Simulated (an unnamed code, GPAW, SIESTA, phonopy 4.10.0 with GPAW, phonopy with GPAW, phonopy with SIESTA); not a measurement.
## GaSb (F-43m): zone-centre modes from displaced atoms

Aim: the zone-centre modes of GaSb (F-43m) from the forces on displaced atoms, in more than one program.

Method: DFT LDA, scalar-relativistic, plane waves, GPAW PAW setups (first level), in GPAW 26.7.0.

The database entry behind the starting cell differs from later determinations by our own check (about 0.4 % long), so it need not match the best structure at ambient conditions.

## Step 1: The starting structure

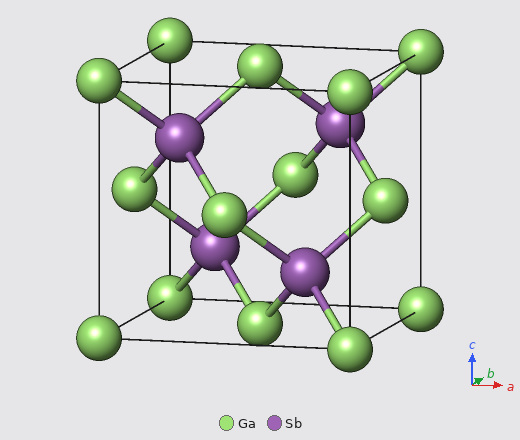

The cell as given, slightly off an axis (gallium green, antimony purple). This picture shows the conventional cell, with its axes. Bonds to atoms that aren't drawn are left out. Some periodic images of atoms are drawn too.

## Step 2: A probe with smearing

A cheap run with smearing and empty bands tells whether the crystal has a gap, which sets the smearing width and the k meshes later on.

This step: DFT LDA, scalar-relativistic, plane waves, PAW (unnamed code).

input.yaml

```yaml
crystal:
  lattice:
    - [0.0, 3.059, 3.059]
    - [3.059, 0.0, 3.059]
    - [3.059, 3.059, 0.0]
  atoms:
    - { symbol: Ga, position: [0.0, 0.0, 0.0] }
    - { symbol: Sb, position: [0.25, 0.25, 0.25] }
kpoints:
  mp_grid: { grid: [6, 6, 6] }
hamiltonian:
  xc: lda
scf:
  occupations: { method: gaussian, width: 0.1 }
output:
  forces: true
  stress: true
  eigenvalues: true
```

Command:

```
> dft run input.yaml --threads 4 --pin off --max-ram 9216MiB --backend cpu --events-out ev --progress --plain --runs-dir out
```

Numbers of over 12 decimals in the logs are rounded to 6 here.

The log of the run:

```text
Engine: dft, x86_64-unknown-linux-gnu
Pseudopotentials: kind: paw
Pseudopotential: Ga, paw, valence charge 13, recommended cutoff 420 eV (normal), Ga.paw
Pseudopotential: Sb, paw, valence charge 15, recommended cutoff 420 eV (normal), Sb.paw
Functional definition: SPW92
  exchange = slater_x
  correlation = pw_c
Crystal: 2 atoms, lattice volume = 57.249 Å³
Basis set: ecut = 420 eV, 1139 PW (Γ)
Bands: 18, of which v1, the nominal top of the filled ones, is band 14 counted from 1 (13 counted from 0)
Symmetry: 24 space group operations
Space group: F-43m (ITA 216), of the structure as read, at distance tolerance 3.9e-5 Å
k-points: 16 of 216 (time reversal used)
Non-local potential: Ga, projectors of the file, l = 0: 2, l = 1: 2, l = 2: 3, l = 3: 1
Non-local potential: Sb, projectors of the file, l = 0: 2, l = 1: 2, l = 2: 2, l = 3: 2
[...]
E_ewald      = -2493.919138
  E_core_change = 2.287303  (= ΣΔE_core)
  E_smearing   = -0.000719  (= −TS)
  E_closure    = -0.000000  (closes the sum)
  Σ components = -10043.009577   (vs F -10043.009577, Δ=0.00e0)
--- Forces (eV/Å), atoms counted from 1 ---
  atom   1  Ga     0.00000000    -0.00000000    -0.00000000
  atom   2  Sb    -0.00000000    -0.00000000    -0.00000000
  max |Σ_I F_I| component: 5.55e-17 eV/Å
--- Stress (GPa, compression-positive) ---
       -1.645290       0.000000      -0.000000
        0.000000      -1.645290       0.000000
       -0.000000       0.000000      -1.645290
  P = ⅓ Tr σ = -1.6453 GPa (-16.453 kbar)
--- Band table (eV; the first three rows and the last of 16) ---
  k-point 0: bands = [... 10 lower, -4.1443, 7.2136, 7.3939, 7.3939, 7.3939, 10.1626, 10.1626, 10.1626]
  k-point 1: bands = [... 10 lower, -3.8634, 4.6199, 6.9929, 6.9929, 8.2878, 10.7022, 10.7022, 11.2611]
  k-point 2: bands = [... 10 lower, -3.1161, 2.1695, 6.4516, 6.4516, 7.8643, 11.1518, 11.1518, 13.7099]
  k-point 15: bands = [... 10 lower, -1.6854, 0.6452, 4.2062, 4.3800, 9.8950, 10.1547, 13.4197, 13.4511]
[key lines of the parts left out:]
SCF converged after 6 iterations
Free energy (F): -10043.009577 eV
Fermi energy:    7.424400 eV
```

Wall time 0.46 s (4 threads of Intel Xeon Platinum 8488C (Sapphire Rapids), shared host); peak memory 0.39 GiB.

Worked out from the results:

| Item | Value |
| --- | --- |
| pressure | -1.645 GPa |
| volume per atom | 28.62 Å³ |
| gap on the k-mesh | 0 eV |

No gap opens on this mesh, so smearing is kept; the start stands at -1.6 GPa.

## Step 3: The level's own cell, GPAW LDA

A level has its own equilibrium cell, which is sought here; levels that aren't relaxed below take the first one's cell. Plane waves don't move with the atoms and converge with the cutoff; the PAW setups add fixed atomic parts.

This step: DFT LDA, scalar-relativistic, plane waves, GPAW PAW setups (GPAW 26.7.0).

relax.py

```python
import os
import numpy as np
from ase.io import read, write
from gpaw import GPAW, PW, FermiDirac
from ase.constraints import FixSymmetry
from ase.optimize import BFGS
from ase.filters import FrechetCellFilter

def calculator(label):
    return GPAW(mode=PW(650), xc='LDA', kpts={'size': (12, 12, 12), 'gamma': True}, occupations=FermiDirac(0.1),
                convergence={'forces': 1e-4, 'density': 1e-7}, maxiter=200, txt=label + '.txt')

atoms = read('POSCAR')
atoms.set_constraint(FixSymmetry(atoms, symprec=1e-3))
atoms.calc = calculator('relax')
opt = BFGS(FrechetCellFilter(atoms), trajectory='relax.traj')
if not opt.run(fmax=0.002, steps=80):
    raise RuntimeError('relaxation not converged')
print('cell', atoms.cell.cellpar().round(4), 'volume per atom', round(atoms.get_volume() / len(atoms), 4))
```

POSCAR

```
Ga Sb
 1.0000000000000000
     0.0000000000000000    3.0590000000000002    3.0590000000000002
     3.0590000000000002    0.0000000000000000    3.0590000000000002
     3.0590000000000002    3.0590000000000002    0.0000000000000000
 Ga  Sb 
   1   1
Direct
  0.0000000000000000  0.0000000000000000 -0.0000000000000000
  0.2500000000000001  0.2500000000000001  0.2499999999999999
```

Command:

```
> mpirun -n 4 gpaw python relax.py
```

The log of the run:

```text
[clock times left out]
Step          Energy          fmax
BFGS:    0       -8.983746        0.314994
BFGS:    1       -8.987578        0.254478
BFGS:    2       -8.994483        0.012725
BFGS:    3       -8.994503        0.000475
cell [ 4.2776  4.2776  4.2776 60.     60.     60.    ] volume per atom 27.6737
cell [ 4.2776  4.2776  4.2776 60.     60.     60.    ] volume per atom 27.6737
cell [ 4.2776  4.2776  4.2776 60.     60.     60.    ] volume per atom 27.6737
cell [ 4.2776  4.2776  4.2776 60.     60.     60.    ] volume per atom 27.6737
```

Hardware: 4 MPI ranks.

Step by step:

| step | energy less that of the first step (eV) | volume (Å³) |
| --- | --- | --- |
| 1 | 0.0000 | 57.25 |
| 2 | -0.0038 | 56.86 |
| 3 | -0.0107 | 55.27 |
| 4 | -0.0108 | 55.35 |

```csv
"conventional cell, symmetrised",before,after,change
a (Å),6.118,6.049,-1.1 %
b (Å),6.118,6.049,-1.1 %
c (Å),6.118,6.049,-1.1 %
volume (Å³/atom),28.62,27.67,-3.3 %
```

The relaxed structure:

```xyz
2
Lattice="0.0000 3.0247 3.0247 3.0247 0.0000 3.0247 3.0247 3.0247 0.0000" Properties=species:S:1:pos:R:3 pbc="T T T"
Ga    0.0000    0.0000    0.0000
Sb    1.5124    1.5124    1.5124
```

Worked out from the results:

* volume per atom: 27.67 Å³

The cutoff is raised for this step, since the stress converges more slowly than the forces and a low one would shrink the cell.

## Step 4: Forces on displaced atoms, GPAW LDA (own cell)

At the zone centre all cells move alike, so single atoms of the unit cell are moved, by 0.02 Å along the few directions that symmetry leaves unlike.

forces.py

```python
import os
import numpy as np
from ase.io import read, write
from gpaw import GPAW, PW, FermiDirac
from glob import glob
from ase.parallel import parprint, world

def calculator(label):
    return GPAW(mode=PW(600), xc='LDA', kpts={'size': (12, 12, 12), 'gamma': True}, occupations=FermiDirac(0.1),
                convergence={'forces': 1e-4, 'density': 1e-7}, maxiter=200, txt=label + '.txt')

forces = []
for name in sorted(glob('POSCAR-*')):
    atoms = read(name, format='vasp')
    atoms.calc = calculator(name.replace('POSCAR', 'disp'))
    forces.append(atoms.get_forces())
    parprint(name, 'energy', round(atoms.get_potential_energy(), 6), 'eV  largest force', round(float(abs(forces[-1]).max()), 5), 'eV/A', flush=True)
if world.rank == 0:
    np.save('forces.npy', np.array(forces))
```

POSCAR

```
Ga Sb
 1.0000000000000000
     0.0000000000000000    3.0247467000000041    3.0247467000000010
     3.0247467000000010    0.0000000000000000    3.0247467000000006
     3.0247467000000010    3.0247467000000037    0.0000000000000000
 Ga  Sb 
   1   1
Direct
  0.0000000000000000  0.0000000000000000 -0.0000000000000000
  0.2499999999999999  0.2499999999999999  0.2500000000000001
```

displace.py

```python
import phonopy
from phonopy.interface.calculator import read_crystal_structure, write_supercells_with_displacements

cell, info = read_crystal_structure('POSCAR', interface_mode='vasp')
ph = phonopy.Phonopy(cell, supercell_matrix=[1, 1, 1], primitive_matrix='P')
ph.generate_displacements(distance=0.02)
write_supercells_with_displacements('vasp', ph.supercell, ph.supercells_with_displacements)
ph.save('phonopy_disp.yaml')
print(len(ph.supercells_with_displacements), 'displaced supercells of', len(ph.supercell), 'atoms')
```

Command:

```
> python displace.py
> mpirun -n 4 gpaw python forces.py
```

The log of the run:

```text
POSCAR-001 energy -8.99165 eV  largest force 0.11856 eV/A
POSCAR-002 energy -8.99165 eV  largest force 0.11856 eV/A
```

Hardware: 4 MPI ranks.

Numbers from this step:

```yaml
net_force_left_over_by_displaced_cell: 0, 0 eV/Å
```

The largest force component is 0.12 eV/Å.

## Step 5: Force constants by phonopy, GPAW LDA (own cell)

Forces over shifts give the constants, symmetry fills in the rest, and the drift of the forces is removed so that the acoustic modes vanish at Γ.

phonons.py

```python
import numpy as np
import phonopy

ph = phonopy.load('phonopy_disp.yaml', produce_fc=False, is_nac=False)
f = np.load('forces.npy')
ph.forces = f - f.mean(axis=1, keepdims=True)
ph.produce_force_constants()
ph.symmetrize_force_constants()
ph.run_qpoints([[0, 0, 0]])
print('THz', np.round(ph.qpoints.frequencies[0], 3))
ph.set_irreps([0, 0, 0], degeneracy_tolerance=0.05)
ph.show_irreps()
```

Command:

```
> python phonons.py
```

The log of the run:

```text
THz [-0.    -0.     0.     6.798  6.798  6.798]

-------------------------------
  Irreducible representations
-------------------------------
q-point: [0. 0. 0.]
Point group: -43m
Point group at q-point: -43m

Original rotation matrices:

     1         2         3         4         5         6
 --------  --------  --------  --------  --------  --------
  1  0  0   0  1  0   0  0  1  -1 -1 -1  -1 -1 -1   1  0  0
  0  1  0   0  0  1  -1 -1 -1   1  0  0   0  0  1  -1 -1 -1
  0  0  1  -1 -1 -1   1  0  0   0  1  0   0  1  0   0  0  1

     7         8         9        10        11        12
 --------  --------  --------  --------  --------  --------
  0  1  0   0  0  1  -1 -1 -1   1  0  0   0  1  0   0  0  1
  1  0  0   0  1  0   1  0  0   0  1  0   0  0  1  -1 -1 -1
 -1 -1 -1   1  0  0   0  0  1  -1 -1 -1   1  0  0   0  1  0

    13        14        15        16        17        18
 --------  --------  --------  --------  --------  --------
  1  0  0   0  1  0   0  0  1  -1 -1 -1   0  1  0   0  0  1
 -1 -1 -1   1  0  0   0  1  0   0  0  1  -1 -1 -1   1  0  0
  0  1  0   0  0  1  -1 -1 -1   1  0  0   0  0  1  -1 -1 -1

    19        20        21        22        23        24
 --------  --------  --------  --------  --------  --------
 -1 -1 -1   1  0  0   0  0  1  -1 -1 -1   1  0  0   0  1  0
  0  1  0   0  0  1   1  0  0   0  1  0   0  0  1  -1 -1 -1
  1  0  0   0  1  0   0  1  0   0  0  1  -1 -1 -1   1  0  0

Transformation matrix:

 0.000  0.500  0.500
-0.500 -0.500  0.000
 0.500  0.000  0.500

Rotation matrices after transformation matrix:

     E        S4        C2        S4        C2        sgd
 --------  --------  --------  --------  --------  --------
  1  0  0   0  1  0  -1  0  0   0 -1  0   1  0  0   0  1  0
  0  1  0  -1  0  0   0 -1  0   1  0  0   0 -1  0   1  0  0
  0  0  1   0  0 -1   0  0  1   0  0 -1   0  0 -1   0  0  1

    C2        sgd       C3        sgd       C3        S4
 --------  --------  --------  --------  --------  --------
 -1  0  0   0 -1  0   0  0  1   0  0 -1   0  0  1   0  0 -1
  0  1  0  -1  0  0   1  0  0   0  1  0  -1  0  0   0 -1  0
  0  0 -1   0  0  1   0  1  0  -1  0  0   0 -1  0   1  0  0

    C3        sgd       C3        S4        C3        S4
 --------  --------  --------  --------  --------  --------
  0  0 -1   0  0  1   0  0 -1   0  0  1   0  1  0  -1  0  0
  1  0  0   0  1  0  -1  0  0   0 -1  0   0  0  1   0  0 -1
  0 -1  0   1  0  0   0  1  0  -1  0  0   1  0  0   0  1  0

    C3        sgd       C3        sgd       C3        S4
 --------  --------  --------  --------  --------  --------
  0 -1  0   1  0  0   0 -1  0   1  0  0   0  1  0  -1  0  0
  0  0  1   0  0 -1   0  0 -1   0  0  1   0  0 -1   0  0  1
 -1  0  0   0 -1  0   1  0  0   0  1  0  -1  0  0   0 -1  0

Character table:

  1 (  -0.000): T2
    ( 3,   0.0) ( 1, 180.0) ( 1, 180.0) ( 1, 180.0) ( 1, 180.0) ( 1,   0.0)
    ( 1, 180.0) ( 1,   0.0) ( 0,   0.0) ( 1,   0.0) ( 0,   0.0) ( 1, 180.0)
    ( 0,   0.0) ( 1,   0.0) ( 0,   0.0) ( 1, 180.0) ( 0,   0.0) ( 1, 180.0)
    ( 0,   0.0) ( 1,   0.0) ( 0,   0.0) ( 1,   0.0) ( 0,   0.0) ( 1, 180.0)

  4 (   6.798): T2
    ( 3,   0.0) ( 1, 180.0) ( 1, 180.0) ( 1, 180.0) ( 1, 180.0) ( 1,   0.0)
    ( 1, 180.0) ( 1,   0.0) ( 0,   0.0) ( 1,   0.0) ( 0,   0.0) ( 1, 180.0)
    ( 0,   0.0) ( 1,   0.0) ( 0,   0.0) ( 1, 180.0) ( 0,   0.0) ( 1, 180.0)
    ( 0,   0.0) ( 1,   0.0) ( 0,   0.0) ( 1,   0.0) ( 0,   0.0) ( 1, 180.0)
```

Numbers from this step:

```
highest optical zone-centre mode (no LO-TO term) : 226.8 cm⁻¹
lowest optical zone-centre mode                  : 226.8 cm⁻¹
```

No LO-TO term; unit eigenvectors of the mass-weighted matrix. Modes at Γ, with each element's share of the kinetic energy:

```
mode  frequency (cm⁻¹)  symmetry  Ga %  Sb %
   1               0.0        T2    36    64
   2               0.0        T2    36    64
   3               0.0        T2    36    64
   4             226.8        T2    64    36
   5             226.8        T2    64    36
   6             226.8        T2    64    36
```

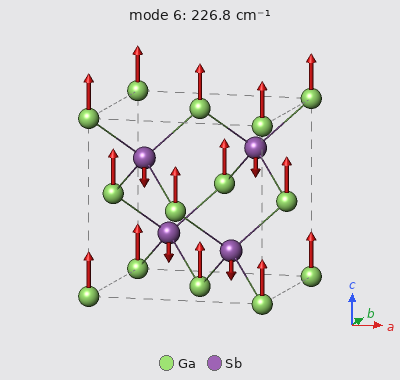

Displacement patterns of mode 6 at Γ; arrows are exaggerated. Bonds to atoms that aren't drawn are left out. Some periodic images of atoms are drawn too.

The lowest optical mode at Γ lies at 227 cm⁻¹.

## Step 6: Relaxing the cell, SIESTA LDA DZP

A level has its own equilibrium cell, which is sought here; levels that aren't relaxed below take the first one's cell. Strictly confined atomic orbitals (DZP) keep the basis small; forces then carry an error of the basis and a ripple from the real-space grid.

This step: DFT LDA, numerical atomic orbitals (DZP), PseudoDojo norm-conserving pseudopotentials converted to PSML (SIESTA 5.4.2).

relax.py

```python
import os
import numpy as np
from ase.io import read, write
from ase.units import Rydberg
from ase.calculators.siesta import Siesta
from ase.calculators.siesta.parameters import Species
from ase.constraints import FixSymmetry
from ase.optimize import BFGS
from ase.filters import FrechetCellFilter

def calculator(label):
    return Siesta(label='siesta', directory=label, command='mpirun -n 4 siesta < PREFIX.fdf > PREFIX.out', xc='PW92', basis_set='DZP',
                  energy_shift=0.005 * Rydberg, mesh_cutoff=800 * Rydberg, spin='non-polarized', pseudo_path=os.path.abspath('pseudo'), symlink_pseudos=True,
                  species=[Species(symbol=e, basis_set='DZP', pseudopotential=e + '.psml') for e in ['Ga', 'Sb']],
                  fdf_arguments={'kgrid.MonkhorstPack': ['12 0 0 0.0', '0 12 0 0.0', '0 0 12 0.0'], 'SCF.DM.Tolerance': 1e-6, 'MaxSCFIterations': 200, 'SCF.MustConverge': True,
                                 'ElectronicTemperature': '0.1 eV', 'SCF.Mixer.Weight': 0.2, 'SCF.Mixer.History': 8, 'Diag.ParallelOverK': True,
                                 'Grid.CellSampling': ['0.5 0.5 0.0', '0.5 0.0 0.5', '0.0 0.5 0.5']})

atoms = read('POSCAR')
atoms.set_constraint(FixSymmetry(atoms, symprec=1e-3))
atoms.calc = calculator('relax')
opt = BFGS(FrechetCellFilter(atoms), trajectory='relax.traj')
if not opt.run(fmax=0.002, steps=80):
    raise RuntimeError('relaxation not converged')
print('cell', atoms.cell.cellpar().round(4), 'volume per atom', round(atoms.get_volume() / len(atoms), 4))
```

POSCAR is that of step 4.

Command:

```
> python relax.py
```

The log of the run:

```text
[clock times left out]
Step          Energy          fmax
BFGS:    0    -4546.188538        0.096719
BFGS:    1    -4546.188896        0.076112
BFGS:    2    -4546.189489        0.004305
BFGS:    3    -4546.189490        0.000190
cell [ 4.2922  4.2922  4.2922 60.     60.     60.    ] volume per atom 27.957
```

Step by step:

```
step  energy less that of the first step (eV)  largest force (eV/Å)  volume (Å³)
   1                                   0.0000                0.0001        55.35
   2                                  -0.0004                0.0001        55.46
   3                                  -0.0010                0.0002        55.89
   4                                  -0.0010                0.0002        55.91
```

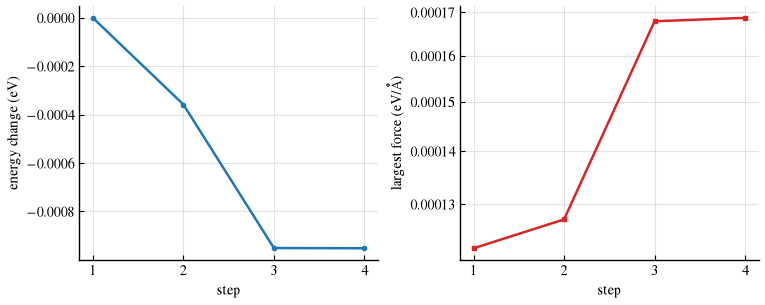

Energy and largest force along the relaxation.

```csv
"conventional cell, symmetrised",before,after,change
a (Å),6.049,6.070,+0.3 %
b (Å),6.049,6.070,+0.3 %
c (Å),6.049,6.070,+0.3 %
volume (Å³/atom),27.67,27.96,+1.0 %
```

Final coordinates:

```xyz
2
Lattice="0.0000 3.0350 3.0350 3.0350 0.0000 3.0350 3.0350 3.0350 0.0000" Properties=species:S:1:pos:R:3 pbc="T T T"
Ga    0.0000    0.0000    0.0000
Sb    1.5175    1.5175    1.5175
```

Worked out from the results:

```yaml
volume_per_atom: 27.96 Å³
```

Its volume is 1.0 % above that of the first level.

## Step 7: Forces on displaced atoms, SIESTA LDA DZP (own cell)

forces.py

```python
import os
import numpy as np
from ase.io import read, write
from ase.units import Rydberg
from ase.calculators.siesta import Siesta
from ase.calculators.siesta.parameters import Species
from glob import glob

def calculator(label):
    return Siesta(label='siesta', directory=label, command='mpirun -n 4 siesta < PREFIX.fdf > PREFIX.out', xc='PW92', basis_set='DZP',
                  energy_shift=0.005 * Rydberg, mesh_cutoff=800 * Rydberg, spin='non-polarized', pseudo_path=os.path.abspath('pseudo'), symlink_pseudos=True,
                  species=[Species(symbol=e, basis_set='DZP', pseudopotential=e + '.psml') for e in ['Ga', 'Sb']],
                  fdf_arguments={'kgrid.MonkhorstPack': ['12 0 0 0.0', '0 12 0 0.0', '0 0 12 0.0'], 'SCF.DM.Tolerance': 1e-6, 'MaxSCFIterations': 200, 'SCF.MustConverge': True,
                                 'ElectronicTemperature': '0.1 eV', 'SCF.Mixer.Weight': 0.2, 'SCF.Mixer.History': 8, 'Diag.ParallelOverK': True,
                                 'Grid.CellSampling': ['0.5 0.5 0.0', '0.5 0.0 0.5', '0.0 0.5 0.5']})

forces = []
for name in sorted(glob('POSCAR-*')):
    atoms = read(name, format='vasp')
    atoms.calc = calculator(name.replace('POSCAR', 'disp'))
    forces.append(atoms.get_forces())
    print(name, 'energy', round(atoms.get_potential_energy(), 6), 'eV  largest force', round(float(abs(forces[-1]).max()), 5), 'eV/A', flush=True)
np.save('forces.npy', np.array(forces))
```

POSCAR

```
Ga Sb
 1.0000000000000000
     0.0000000000000000    3.0350347999999991    3.0350347999999978
     3.0350348000000009    0.0000000000000000    3.0350347999999991
     3.0350348000000009    3.0350348000000000    0.0000000000000000
 Ga  Sb 
   1   1
Direct
  0.0000000000000000  0.0000000000000000 -0.0000000000000000
  0.2500000000000000  0.2500000000000000  0.2500000000000000
```

displace.py is that of step 4.

Command:

```
> python displace.py
> python forces.py
```

The log of the run:

```text
POSCAR-001 energy -4546.186201 eV  largest force 0.11853 eV/A
POSCAR-002 energy -4546.186204 eV  largest force 0.11845 eV/A
```

Numbers from this step:

```yaml
net_force_left_over_by_displaced_cell: 1.10e-4, 2.30e-4 eV/Å
```

The largest force component is 0.12 eV/Å.

[end of part 1 of 2]

[Host names and launcher messages were left out of these logs when they were recorded.]

[Logs are printed without paths, hosts, clocks, repeated set-up lines and the standing remarks that a program may print on its own settings, such as how far it seeks lower states.]

[Hosts, paths, dates, database ids (printed as entryN), source tags and the programs' standing remarks are cut or masked in the printed files.]
